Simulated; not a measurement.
# Band structure of CaS

Oldhamite (CaS), cubic, space group Fm3̄m (No. 225), with a = 5.686 Å. The plot shows bands taken from a PBE calculation by the program (a plane-wave cutoff of 420 eV and 8 × 8 × 8 k-points). Zero is the top of the valence band.

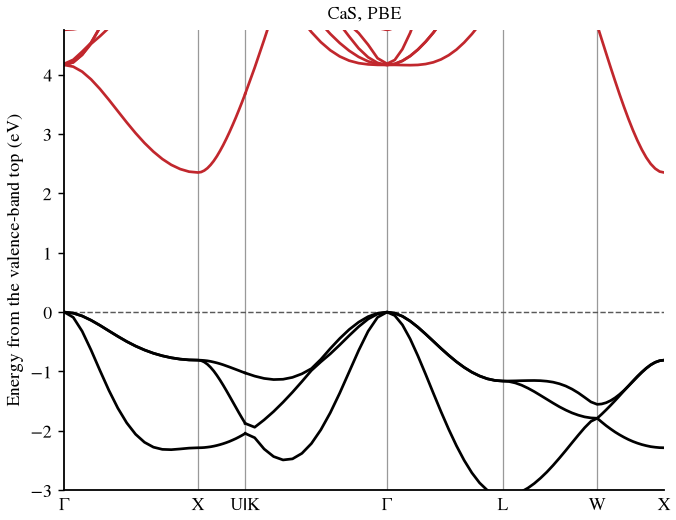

On the lines shown, the highest filled state is at Γ, the lowest empty one at X. That makes an indirect gap of 2.35 eV. Vertical transitions start at 3.16 eV, at X. PBE as a rule gives too small a gap, so the measured one is probably larger.

```
point  highest filled (eV)  lowest empty (eV)  difference (eV)
    Γ                 0.00               4.16             4.16
    X                −0.81               2.35             3.16
    U                −1.02               3.68             4.70
    K                −1.02               3.68             4.70
    L                −1.16               5.22             6.38
    W                −1.55               4.83             6.38
```

Some of these levels lie outside the frame of the plot.

Run time: 3 s on 4 threads of Intel Xeon Platinum 8375C at 2.90GHz (Ice Lake), shared host (SCF, bands and DOS, PBE, CaS, 2 atoms, k-mesh 8×8×8, cutoff 420 eV, dense mesh 14×14×14).
